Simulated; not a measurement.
## Single-point calculation, with input and output: Li$_{4}$Nb$_{4}$O$_{11}$ (charge +2)

The run: single-point calculation of Li$_{4}$Nb$_{4}$O$_{11}$ (defect cell, 19 atoms in the cell, total charge +2). Method and program: DFT PBEsol, scalar-relativistic, plane waves, PAW, PAW set soft_1, no spin polarisation.

The structure derives from an entry of the Crystallography Open Database. Figures and captions count atoms from 1; the log counts them from 0 in places.

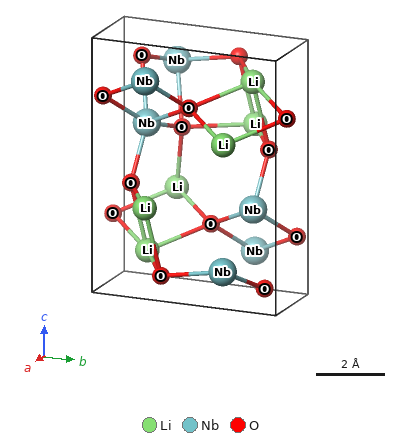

*The structure as given in the input (ball-and-stick view of the cell of the calculation, seen slightly off an axis).*

## Key numbers

```tsv
quantity	value
outcome	converged
electrons treated	128
free energy	−24996.0518 eV
Fermi energy	7.032 eV
gap on the k-point mesh	0.87 eV
pressure	0.22 GPa
largest force (length of the vector)	6.712 eV/Å
hardware	4 threads of Arm Neoverse N1, 98 GiB of memory available, shared host
wall time	46 s (CPU time 3 min)
peak memory	0.92 GiB
```

## Notes

The program warns: the PAW datasets were made with another functional.

## Input
```yaml
crystal:
  lattice:
    - [5.1950821957, 0.0, 0.0]
    - [0.0, 2.9993821042, -4.7271664166]
    - [0.0, 5.9987642083, 4.7271664167]
  atoms:
    - { symbol: Li, position: [0.0, 0.2865432153, 0.3567283924] }
    - { symbol: Li, position: [0.5, 0.7865432153, 0.8567283924] }
    - { symbol: Li, position: [0.0, 0.7134567847, 0.6432716076] }
    - { symbol: Li, position: [0.5, 0.2134567847, 0.1432716076] }
    - { symbol: Nb, position: [0.0, 0.7111568631, 0.1444215685] }
    - { symbol: Nb, position: [0.5, 0.2111568631, 0.6444215685] }
    - { symbol: Nb, position: [0.0, 0.2888431369, 0.8555784315] }
    - { symbol: Nb, position: [0.5, 0.7888431369, 0.3555784315] }
    - { symbol: O, position: [0.8020967884, 0.0253128181, 0.7589912829] }
    - { symbol: O, position: [0.3020967884, 0.5253128181, 0.2589912829] }
    - { symbol: O, position: [0.3273039138, 0.1547135204, 0.8883919851] }
    - { symbol: O, position: [0.3705992977, 0.852616732, 0.5862951967] }
    - { symbol: O, position: [0.8705992977, 0.352616732, 0.0862951967] }
    - { symbol: O, position: [0.1979032116, 0.9746871819, 0.2410087171] }
    - { symbol: O, position: [0.6979032116, 0.4746871819, 0.7410087171] }
    - { symbol: O, position: [0.1726960862, 0.3452864796, 0.6116080149] }
    - { symbol: O, position: [0.6469229613, 0.8770549919, 0.065468127] }
    - { symbol: O, position: [0.6294007023, 0.147383268, 0.4137048033] }
    - { symbol: O, position: [0.1294007023, 0.647383268, 0.9137048033] }
total_charge: 2
basis:
  ecutwfc: 420
kpoints:
  mp_grid: { grid: [4, 4, 4] }
hamiltonian:
  xc: pbesol
  pseudopotentials: { kind: paw, paw: { folder: soft_1 } }
scf:
  occupations: { method: gaussian, width: 0.05 }
output:
  forces: true
  stress: true
  eigenvalues: true
  write_density: true
  write_potential: true
  elf: true
  volumetric_format: npy
```

Launched with:
```bash
dft run input.yaml --threads 4 --pin off --max-ram 8192MiB --backend cpu --events-out ev --progress --plain --runs-dir out
```

## What the program printed
```
Warning: [file] the record states the generating functional pbe (its physics header spells it `PBE`), which answers neither for hamiltonian.xc's functional nor for the pbesol family's — results may be inconsistent (PPs are generated against a specific XC)
Warning: [file] the record states the generating functional pbe (its physics header spells it `PBE`), which answers neither for hamiltonian.xc's functional nor for the pbesol family's — results may be inconsistent (PPs are generated against a specific XC)
Warning: [file] the record states the generating functional pbe (its physics header spells it `PBE`), which answers neither for hamiltonian.xc's functional nor for the pbesol family's — results may be inconsistent (PPs are generated against a specific XC)
Engine: dft, aarch64-unknown-linux-gnu
Pseudopotentials: kind: paw
Pseudopotential: Li, paw, valence charge 3, recommended cutoff 420 eV (normal), [file]
Pseudopotential: Nb, paw, valence charge 13, recommended cutoff 420 eV (normal), [file]
Pseudopotential: O, paw, valence charge 6, recommended cutoff 420 eV (normal), [file]
Functional definition: PBEsol
  exchange = pbesol_x
  correlation = pbesol_c
Crystal: 19 atoms, lattice volume = 220.977 Å³
Basis set: ecut = 420 eV, 4339 PW (Γ), exchange–correlation on 72×80×108 points (8 copies of the dense FFT grid, shifted against one another)
Bands: 83, of which v1, the nominal top of the filled ones, is band 64 counted from 1 (63 counted from 0)
Symmetry: 1 space group operations
Space group: P1 (ITA 1), of the structure as read, at distance tolerance 6.0e-5 Å
k-points: 36 of 64 (time reversal used)
Non-local potential: Li, projectors of the file, l = 0: 3, l = 1: 2, l = 2: 1
Non-local potential: Nb, projectors of the file, l = 0: 3, l = 1: 2, l = 2: 2, l = 3: 1
Non-local potential: O, projectors of the file, l = 0: 2, l = 1: 2, l = 2: 1
PAW form: soft (Blöchl's): semilocal exchange-correlation on the pseudo side does not see the compensation charge
PAW frozen core: Nb, regenerated for the run's functional, and the local potential with it (the file was generated under x = pbe(κ = 0.804, μ = 0.2195149727645171), c = pbe(β = 0.06672455060314922))
PAW frozen core: O, regenerated for the run's functional, and the local potential with it (the file was generated under x = pbe(κ = 0.804, μ = 0.2195149727645171), c = pbe(β = 0.06672455060314922))
PAW one-centre angular grid: Li, 110 points (default); XC on 64 Gauss nodes
PAW one-centre angular grid: Nb, 590 points (default); XC on 64 Gauss nodes
PAW one-centre angular grid: O, 110 points (default); XC on 64 Gauss nodes
Initial density: superposition of atomic densities (chi_scale 0.1, normalization cell, long waves kept (reshape's long-wave potential 0.31 eV rms))
Initial wavefunctions: pseudopotential atomic-orbital guess
Functional: x = pbesol(κ = 0.804, μ = 0.12345679012345678), c = pbesol(β = 0.046)
SCF iter   1: F=—  HF=-24999.478745 eV  |F-HF|=—  |Δ(HF+E_count)|=         —  Δρ=8.62e-2  dr2=1.75e1  ethr=3.10e-3  ⟨swp⟩=5.0  Hψ=10078  notcnv=0  defer=201
preconditioner: auto → Resta (q_TF=auto, 2.491 Å⁻¹)  ε∞=5.4  [insulator: Δε(μ)=2.225 eV  Ē_g=11.152 eV  σ=0.050 eV  W_gap=1.00  n_scr=54 (ndim 8)  ℏωp=23.4 eV  f_vac=0.000  D(μ)=0.00/eV (n_scr^D=0)  ε∞_Penn≈5.4]
SCF iter   2: F=—  HF=-24996.798001 eV  |F-HF|=—  |Δ(HF+E_count)|=    2.68e0  Δρ=4.11e-2  dr2=4.35e0  ethr=3.10e-3  ⟨swp⟩=2.1  Hψ=4831  notcnv=0  defer=476
SCF iter   3: F=—  HF=-24996.046939 eV  |F-HF|=—  |Δ(HF+E_count)|=   7.51e-1  Δρ=7.87e-3  dr2=1.79e-1  ethr=3.10e-3  ⟨swp⟩=2.6  Hψ=4462  notcnv=0  defer=476
SCF iter   4: F=—  HF=-24996.044515 eV  |F-HF|=—  |Δ(HF+E_count)|=   2.42e-3  Δρ=1.98e-3  dr2=1.56e-2  ethr=1.40e-4  ⟨swp⟩=2.8  Hψ=4657  notcnv=0  defer=455
SCF iter   5: F=—  HF=-24996.050858 eV  |F-HF|=—  |Δ(HF+E_count)|=   6.34e-3  Δρ=6.17e-4  dr2=1.41e-3  ethr=1.22e-5  ⟨swp⟩=2.0  Hψ=3767  notcnv=0  defer=455
SCF iter   6: F=—  HF=-24996.051695 eV  |F-HF|=—  |Δ(HF+E_count)|=   8.37e-4  Δρ=2.01e-4  dr2=1.30e-4  ethr=1.10e-6  ⟨swp⟩=2.0  Hψ=3757  notcnv=0  defer=455
SCF iter   7: F=—  HF=-24996.051768 eV  |F-HF|=—  |Δ(HF+E_count)|=   7.27e-5  Δρ=5.96e-5  dr2=1.19e-5  ethr=1.02e-7  ⟨swp⟩=2.0  Hψ=4693  notcnv=0  defer=455
SCF iter   8: F=—  HF=-24996.051840 eV  |F-HF|=—  |Δ(HF+E_count)|=   7.21e-5  Δρ=2.11e-5  dr2=1.25e-6  ethr=9.29e-9  ⟨swp⟩=2.0  Hψ=4824  notcnv=0  defer=455
SCF iter   9: F=—  HF=-24996.051840 eV  |F-HF|=—  |Δ(HF+E_count)|=   4.13e-7  Δρ=6.69e-6  dr2=1.12e-7  ethr=9.76e-10  ⟨swp⟩=2.0  Hψ=4693  notcnv=0  defer=455
SCF iter  10: F=-24996.051840 eV  HF=-24996.051840 eV  |F-HF|=3.06e-9  |Δ(HF+E_count)|=   4.11e-8  Δρ=1.57e-6  dr2=7.44e-9  ethr=7.81e-11  ⟨swp⟩=14.3  Hψ=20248  notcnv=0
SCF 1 converged in 10 iterations: F = -24996.051840 eV  dr2 = 7.44e-9
  greatest PAW one-centre occupation: 1.000 electrons in one spin orbital (limit 2), on the Li atom at site 1 (counted from 0), in its partial waves of l = 0
```

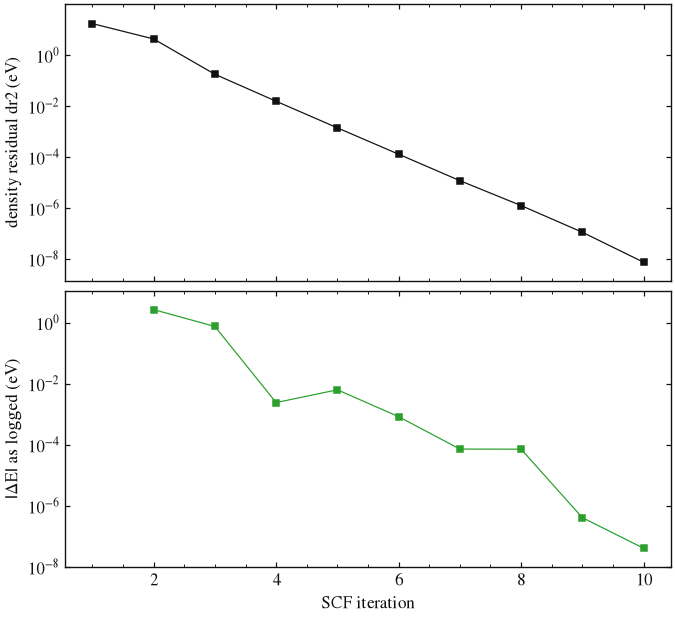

*Convergence of the self-consistent field: density residual dr2 and size of the energy change against the SCF iteration.*

The residual falls at every step.

```
SCF converged after 10 iterations
Free energy (F): -24996.051840 eV
Harris-Foulkes:  -24996.051840 eV  (|F-HF|=3.06e-9)
Internal energy: -24996.051840 eV  (E = F + TS)
E sigma→0 (E₀):  -24996.051840 eV
Fermi energy:    7.032095 eV
--- Per-component energies (eV) ---
  E_band       = -1173.830616
  E_kinetic    = 3360.712850
  E_local      = -9061.049195  (includes V_loc(G=0)·N_el)
  E_nonlocal   = 861.345780
  E_hartree    = 3239.883965
  E_xc         = -1451.105428
  E_vxc        = -1816.704852  (∫ρ·V_xc dr)
  E_paw        = -13907.091000  (= ΣΔE_a)
  E_vpaw       = -997.911786  (= ΣTr[D̂ρ^β])
  E_aug_tail   = 0.009602  (compensation charges beyond the density's cutoff)
  E_ewald      = -8039.901418
  E_core_change = 1.143005  (= ΣΔE_core)
  E_smearing   = -0.000000  (= −TS)
  E_closure    = 0.000000  (closes the sum)
  E_deformation_potential = 32.764451  (in the stress; not in F)
  Σ components = -24996.051840   (vs F -24996.051840, Δ=0.00e0)
--- Forces (eV/Å), atoms counted from 1 ---
  atom   1  Li     0.29782749    -0.45439300     0.69762205
  atom   2  Li    -0.12317801    -0.40596552    -0.11820413
  atom   3  Li     0.28829800     0.95596137     0.55334326
  atom   4  Li     0.11178301    -0.51505423    -0.08702234
  atom   5  Nb    -0.71081764    -5.45106138    -3.85124672
  atom   6  Nb     0.10344154     2.34904905     0.51469161
  atom   7  Nb     0.04880848    -1.33970175     0.56200932
  atom   8  Nb    -3.97723447     1.05418791    -2.87631647
  atom   9  O      0.02821904    -0.40629626    -0.35380471
  atom  10  O     -0.18414869     1.12885319    -0.41077779
  atom  11  O     -0.32861305    -0.24803923    -0.56194253
  atom  12  O      0.66652688    -2.29723006    -0.32925660
  atom  13  O     -0.04118665     2.62945396    -0.13700508
  atom  14  O      0.81315087     0.61533692     1.65287018
  atom  15  O      0.04899410    -0.49061222    -0.50298842
  atom  16  O     -0.27220087     0.02017989    -0.39186139
  atom  17  O      3.30156071     2.42747038     4.87980823
  atom  18  O      0.49340613    -1.82877844     0.33107319
  atom  19  O     -0.56462689     2.25664477     0.42903469
  max |Σ_I F_I| component: 2.64e-5 eV/Å
--- Stress (GPa, compression-positive) ---
        0.993833       0.448771      -3.090082
        0.448773       0.676170      -0.821409
       -3.090081      -0.821406      -1.005790
  P = ⅓ Tr σ = 0.2214 GPa (2.214 kbar)
--- Band table (eV; the first three rows and the last of 36) ---
  k-point 0: bands = ["-48.8572", "-48.2300", "-47.3290", "-47.1753", "-35.8881", "-35.8404", "-34.8260", "-34.2604", "-25.1850", "-25.0788", "-24.8921", "-24.6125", "-24.4337", "-24.1859", "-23.8643", "-23.7143", "-23.5606", "-23.4941", "-23.3365", "-23.3017", "-10.6893", "-10.2666", "-10.2254", "-9.9165", "-9.7108", "-9.5868", "-9.1554", "-9.1058", "-8.8141", "-8.5690", "-8.3716", "1.7835", "2.0260", "2.2100", "2.3296", "2.4286", "2.5905", "2.7479", "2.9323", "2.9954", "3.2135", "3.2390", "3.3686", "3.4740", "3.7654", "3.8866", "4.2436", "4.3393", "4.4351", "4.5388", "4.6415", "4.8157", "5.0763", "5.1971", "5.3741", "5.4596", "5.6478", "5.8004", "5.8333", "5.8855", "6.0507", "6.2860", "6.4913", "6.5660", "7.5167", "8.8057", "9.0551", "9.6770", "10.0795", "10.3550", "10.3934", "11.0399", "11.1461", "11.3537", "11.4810", "11.6060", "11.7671", "11.8336", "12.8945", "13.2792", "13.8161", "14.4845", "14.5881"]
  k-point 1: bands = ["-48.8572", "-48.2300", "-47.3290", "-47.1753", "-35.8881", "-35.8404", "-34.8260", "-34.2604", "-25.1849", "-25.0788", "-24.8922", "-24.6126", "-24.4336", "-24.1859", "-23.8641", "-23.7141", "-23.5612", "-23.4940", "-23.3364", "-23.3018", "-10.6551", "-10.3123", "-10.2163", "-9.9315", "-9.7248", "-9.5751", "-9.1553", "-9.0969", "-8.8097", "-8.5666", "-8.3651", "1.8077", "2.0472", "2.2139", "2.3559", "2.4329", "2.5876", "2.6914", "2.9225", "2.9979", "3.1018", "3.2176", "3.3732", "3.4986", "3.7976", "3.8788", "4.1201", "4.2702", "4.5032", "4.6168", "4.8405", "4.9431", "5.0877", "5.1487", "5.2876", "5.4390", "5.6217", "5.6799", "5.8202", "5.9567", "6.0576", "6.2728", "6.4746", "6.5874", "7.5405", "8.7905", "9.0585", "9.6706", "10.0935", "10.3545", "10.3821", "11.0461", "11.1597", "11.3466", "11.5003", "11.5935", "11.7795", "11.8826", "12.9336", "13.2610", "13.8031", "14.4060", "14.5507"]
  k-point 2: bands = ["-48.8572", "-48.2300", "-47.3290", "-47.1753", "-35.8881", "-35.8404", "-34.8260", "-34.2604", "-25.1849", "-25.0788", "-24.8922", "-24.6127", "-24.4336", "-24.1858", "-23.8639", "-23.7139", "-23.5617", "-23.4940", "-23.3362", "-23.3018", "-10.6094", "-10.3661", "-10.2123", "-9.9443", "-9.7353", "-9.5671", "-9.1560", "-9.0877", "-8.8054", "-8.5641", "-8.3587", "1.8452", "2.0482", "2.1743", "2.4493", "2.4714", "2.5685", "2.7647", "2.7892", "2.8913", "2.9678", "3.2960", "3.4235", "3.5856", "3.5970", "3.9269", "4.1683", "4.2226", "4.5558", "4.7213", "4.8403", "4.9868", "5.1434", "5.2019", "5.2596", "5.4355", "5.5266", "5.6321", "5.7709", "5.9031", "6.1505", "6.2570", "6.4628", "6.5966", "7.5617", "8.7748", "9.0648", "9.6678", "10.0957", "10.3425", "10.3894", "11.0645", "11.1473", "11.3462", "11.5188", "11.5970", "11.7759", "11.9415", "12.9832", "13.2433", "13.7882", "14.3255", "14.5338"]
  k-point 35: bands = ["-48.8562", "-48.2311", "-47.3232", "-47.1812", "-35.8881", "-35.8404", "-34.8261", "-34.2604", "-25.1779", "-25.0864", "-24.8960", "-24.5853", "-24.4481", "-24.2006", "-23.8093", "-23.7946", "-23.5384", "-23.4187", "-23.3920", "-23.3186", "-10.4429", "-10.3011", "-10.1531", "-9.8487", "-9.7765", "-9.6319", "-9.2481", "-9.2275", "-8.7540", "-8.6787", "-8.3428", "1.8463", "2.0582", "2.1658", "2.2277", "2.3635", "2.6089", "2.6847", "2.8168", "3.0232", "3.0788", "3.2865", "3.5167", "3.6504", "3.7436", "3.7992", "3.9840", "4.2219", "4.6511", "4.7252", "4.7761", "5.0571", "5.1452", "5.2158", "5.2380", "5.3731", "5.5681", "5.6784", "5.7872", "5.8750", "6.0726", "6.2466", "6.4134", "6.4811", "7.5495", "8.9186", "9.1040", "9.6087", "10.1491", "10.2598", "10.4024", "10.7360", "11.1218", "11.2016", "11.5133", "11.6205", "11.7790", "11.9997", "12.8726", "13.2866", "14.0023", "14.6444", "14.7523"]
```

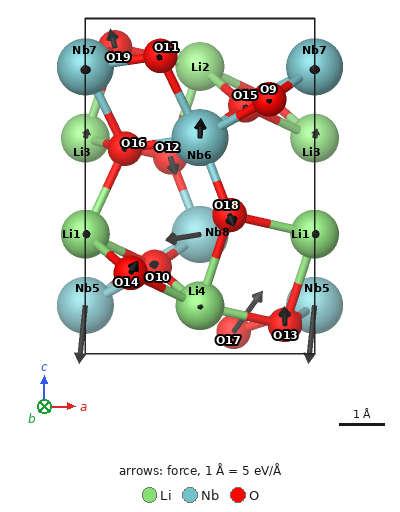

*Forces on the atoms as black arrows (ball-and-stick view of the cell of the calculation, along the b axis; atoms are numbered from 1 in the order of the input); the smallest are left out.*

The largest act on Nb5 (6.71 eV/Å); O17 (6.37 eV/Å); Nb8 (5.02 eV/Å); O13 (2.63 eV/Å), among others. The geometry is not a stationary point of this energy.

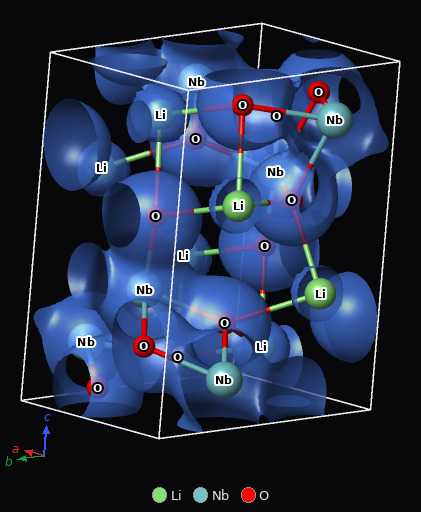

*Isosurface of the valence pseudo-density at 0.3 e/Å³ (blue), seen at an oblique angle. Sticks mark near contacts. The outline is the calculation cell.*

At this value the density is joined into sheets; it holds about 90 % of the electrons treated as valence (semicore included). It is pinched off along the Li–O (2.06 Å) contacts. On the grid the lowest density along these lines, outside the cores, is 0.38 e/Å³ (Li–O, 1.79 Å), 1.1 e/Å³ (Nb–O, 1.89 Å), 0.21 e/Å³ (Li–O, 2.06 Å) and 0.64 e/Å³ (Nb–O, 2.12 Å). Core electrons are frozen (PAW), so the fields are smoothed inside the atomic spheres.

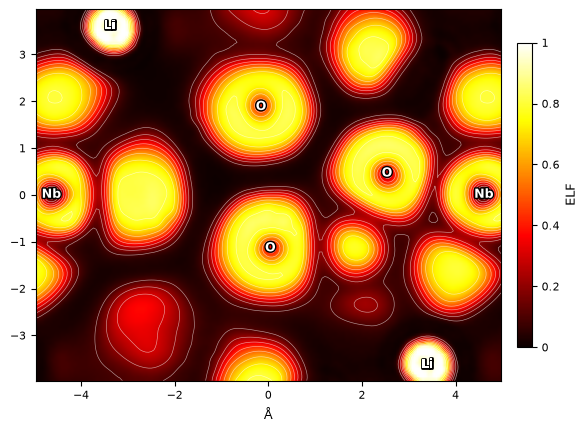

*Electron localisation function on the (111) plane of the calculation cell.*

Nb–O (2.12 Å): the ELF peaks at about 0.80 in the valence shell of O, 0.6 Å from its nucleus, and drops to about 0.20 between the two atoms. The strong features right at Li and Nb lie inside the PAW spheres (semicore, d or f shells) and say nothing about bonding.
